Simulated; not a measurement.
# ZrO₂: states at the band edges and the Seebeck coefficient

ZrO₂ (space group Pnma, No. 62), a = 7.645 Å, b = 3.425 Å and c = 5.394 Å. The bands were computed in the unnamed code with r²SCAN on 6 × 12 × 8 k-points. The Boltzmann equation is solved for rigid bands with a constant relaxation time τ. The cell was relaxed with PBEsol.

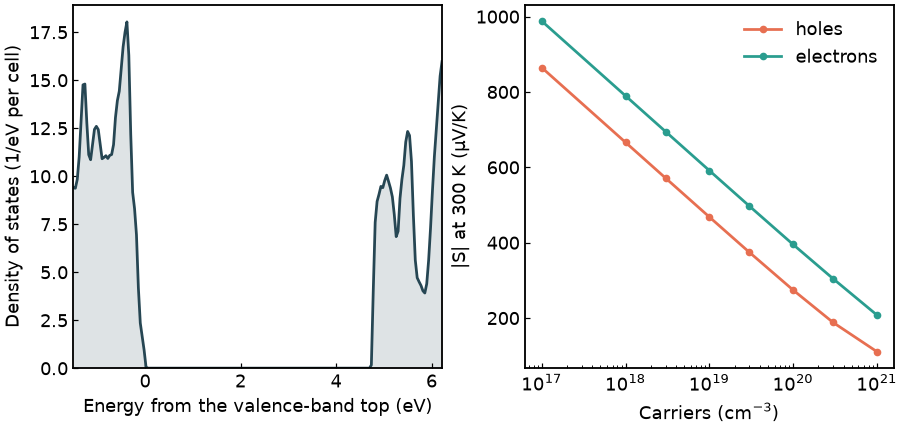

The computed gap is 4.74 eV; gaps from r²SCAN are as a rule too small. Within 0.3 eV of the edges of the gap the cell has 1.6 states below and 2.4 above, both spins counted. Where an edge holds more states, the same number of carriers leaves the Fermi level further out of the band, so |S| is larger for electrons: 395 against 274 µV/K for holes at 10²⁰ cm⁻³. A crystal with so wide a gap can hardly be doped like this; the curves show what its bands alone would give. Spin–orbit coupling is left out; it would split the bands at the edges, which can change the curves for holes most. ZrO₂ normally takes another structure (P2₁/c).

Wall times in the study that this comes from, which may hold more runs than are used here (unnamed code, r2SCAN, ZrO2, 12 atoms, k-mesh 4×6×4, cutoff 600 eV), all on 4 threads of Arm Neoverse V1, shared host:

| run | dense mesh | runs | wall time |
| --- | --- | --- | --- |
| SCF | – | 1 | 23 s |
| SCF, dense-mesh levels and bands, from a saved state | 6×12×8 | 1 | 65 s |
| SCF and states at listed k-points, from a saved state | – | 3 | 29 to 75 s each |

Each time is that of one step. Some steps read the files of earlier runs, which need not all be listed here.
